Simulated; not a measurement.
# A series of single points on IrB

System: IrB (P-6m2, 2 atoms in the cell).
Method: DFT LDA, scalar-relativistic, plane waves, PAW, no spin polarisation.

The 5 runs differ only in the geometry, by a strain of the cell at fixed fractional positions. Against run 3, the strain is εzz = η. The structure derives from a Materials Project entry.

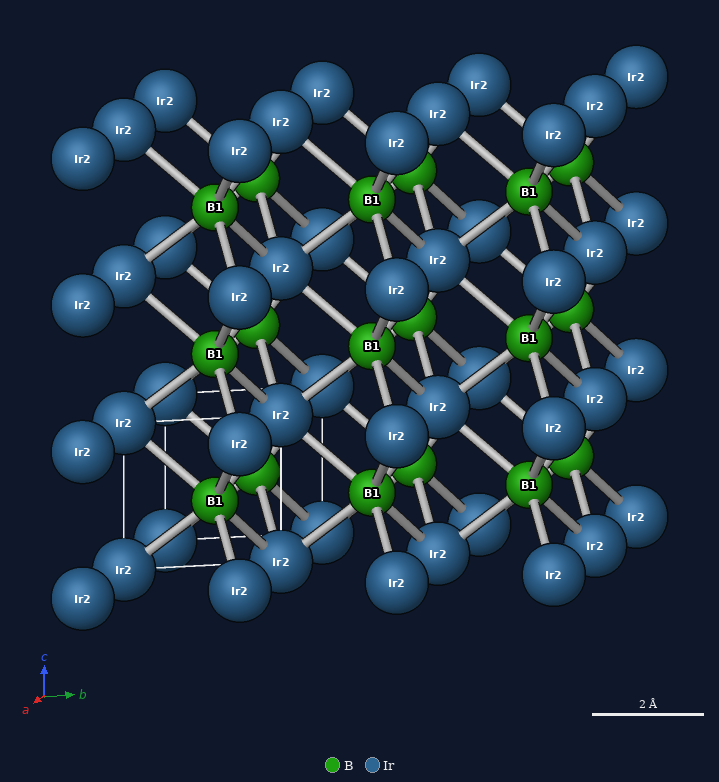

Figure 1. The structure of run 3 (ball-and-stick view of the cell of the calculation, repeated 2 × 3 × 3, seen slightly off an axis; atoms are numbered from 1 in the order of the input).

### Input of run 3
```yaml
crystal:
  lattice:
    - [2.9508448368, 0.0, 0.0]
    - [-1.4754224184, 2.5555065913, 0.0]
    - [0.0, 0.0, 2.70297231]
  atoms:
    - { symbol: B, position: [0.3333333333, 0.6666666667, 0.5] }
    - { symbol: Ir, position: [0.0, 0.0, 0.0] }
basis:
  ecutwfc: 420
kpoints:
  mp_grid: { grid: [18, 18, 18] }
hamiltonian:
  xc: lda
scf:
  occupations: { method: gaussian, width: 0.15 }
output:
  forces: true
  stress: true
  eigenvalues: true
```

Lattice vectors (Å) and fractional positions of run 3:
```
   2.950845    0.000000    0.000000
  -1.475422    2.555507    0.000000
   0.000000    0.000000    2.702972
B   0.333333  0.666667  0.500000
Ir  0.000000  0.000000  0.000000
```

Run 2 differs from it as follows:
```diff
-    - [0.0, 0.0, 2.70297231]
+    - [0.0, 0.0, 2.6624277253]
```

### Results, with one run withheld

| run | strain parameter η (%) | free energy per atom, from the lowest run given (meV) | pressure (GPa) |
| --- | --- | --- | --- |
| 1 | −3.0000 | 28.34 | 23.05 |
| 2 | −1.5000 | ? | ? |
| 3 | 0.0000 | 0.00 | 8.21 |
| 4 | 1.5000 | 4.11 | 1.90 |
| 5 | 3.0000 | 18.22 | −3.79 |

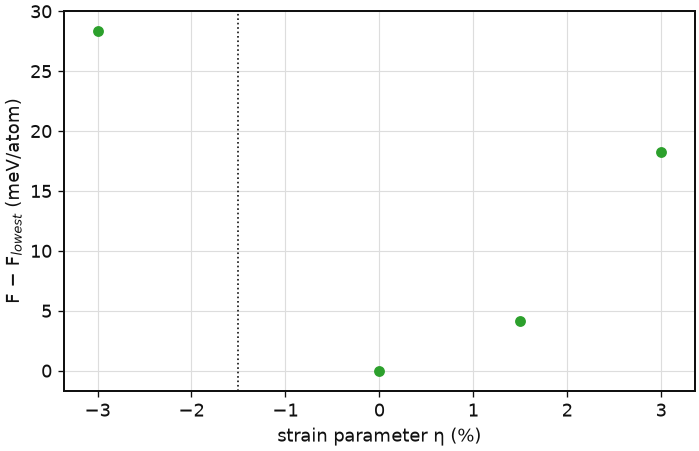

Figure 2. Free energy per atom of the runs given; the dotted line marks run 2.

Fit the runs given and predict run 2.

A quadratic polynomial in the coordinate, fitted to the 4 runs given, misses them by at most 0.48 meV per atom. With x = η − 0.3750, it reads F = 0.099318 + 0.26824 x + 2.5535 x² (meV per atom). At run 2 it gives 8.57 meV per atom, and the run itself gives 7.46. The fit has its minimum at η = 0.3225 %. So low a polynomial doesn't follow these energies more closely.

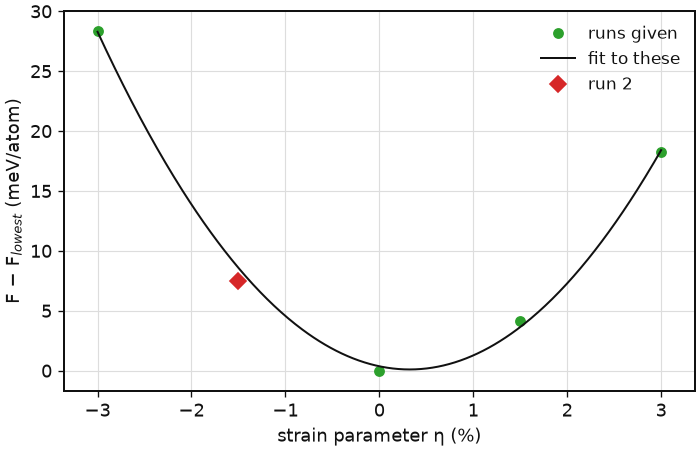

Figure 3. The fit and the withheld run.

### Output, shortened to warnings, some set-up lines, iterations and results (run 2)
```
Basis set: ecut = 420 eV, 393 PW (Γ)
Symmetry: 12 space group operations
k-points: 370 of 5832 (time reversal used)
Initial density: superposition of atomic densities (neutral atoms: chi_scale 0, normalization atom), corrected by the library's trained network
[...]
SCF iter   1: F=—  HF=-11813.534558 eV  |F-HF|=—  |Δ(HF+E_count)|=         —  Δρ=1.08e-2  dr2=1.14e-2  ethr=1.77e-3  ⟨swp⟩=4.5  Hψ=24159  notcnv=0
SCF iter   2: F=—  HF=-11813.534386 eV  |F-HF|=—  |Δ(HF+E_count)|=   1.72e-4  Δρ=6.54e-3  dr2=5.53e-3  ethr=5.69e-5  ⟨swp⟩=1.0  Hψ=8140  notcnv=0
SCF iter   3: F=—  HF=-11813.533441 eV  |F-HF|=—  |Δ(HF+E_count)|=   9.46e-4  Δρ=5.81e-4  dr2=2.80e-5  ethr=2.76e-5  ⟨swp⟩=2.3  Hψ=7385  notcnv=0
SCF iter   4: F=—  HF=-11813.533440 eV  |F-HF|=—  |Δ(HF+E_count)|=   1.12e-6  Δρ=1.25e-4  dr2=3.29e-6  ethr=1.40e-7  ⟨swp⟩=2.3  Hψ=8181  notcnv=0
SCF iter   5: F=-11813.533439 eV  HF=-11813.533439 eV  |F-HF|=8.14e-9  |Δ(HF+E_count)|=   1.07e-6  Δρ=1.86e-5  dr2=3.14e-8  ethr=1.65e-8  ⟨swp⟩=2.3  Hψ=7518  notcnv=0
SCF iter   6: F=-11813.533439 eV  HF=-11813.533439 eV  |F-HF|=2.18e-11  |Δ(HF+E_count)|=   1.67e-9  Δρ=2.68e-6  dr2=5.19e-10  ethr=1.57e-10  ⟨swp⟩=2.3  Hψ=18151  notcnv=0
SCF 1 converged in 6 iterations: F = -11813.533439 eV  dr2 = 5.19e-10
SCF converged after 6 iterations
Free energy (F): -11813.533439 eV
Harris-Foulkes:  -11813.533439 eV  (|F-HF|=2.18e-11)
Internal energy: -11813.523399 eV  (E = F + TS)
E sigma→0 (E₀):  -11813.528419 eV
Entropy (-TS):   -0.010039 eV (-5.020 meV/atom)
Fermi energy:    22.144396 eV
--- Per-component energies (eV) ---
  E_band       = -111.787385
  E_kinetic    = 677.363563
  E_local      = -1323.948676  (includes V_loc(G=0)·N_el)
  E_nonlocal   = 92.243971
  E_hartree    = 512.750466
  E_xc         = -300.570857
  E_vxc        = -340.769640  (∫ρ·V_xc dr)
  E_paw        = -9026.459019  (= ΣΔE_a)
  E_vpaw       = -242.177283  (= ΣTr[D̂ρ^β])
  E_aug_tail   = 0.000025  (compensation charges beyond the density's cutoff)
  E_ewald      = -2445.360308
  E_core_change = 0.457436  (= ΣΔE_core)
  E_smearing   = -0.010039  (= −TS)
  E_closure    = -0.000000  (closes the sum)
  Σ components = -11813.533439   (vs F -11813.533439, Δ=0.00e0)
--- Forces (eV/Å), atoms counted from 1 ---
  atom   1  B     -0.00000000     0.00000000     0.00000000
  atom   2  Ir     0.00000000     0.00000000     0.00000000
  max |Σ_I F_I| component: 7.40e-17 eV/Å
--- Stress (GPa, compression-positive) ---
       15.582704       0.000000      -0.000000
        0.000000      15.582704      -0.000000
       -0.000000      -0.000000      14.500926
  P = ⅓ Tr σ = 15.2221 GPa (152.221 kbar)
```

Notes: Spin–orbit coupling is left out, which matters for Ir.

Time and hardware: 5 timed runs behind this (LDA single point; inputs of 2 atoms) took 6.3 to 8.8 s of wall time each (median 6.4 s), on one thread (processor not recorded). The program was a development build.
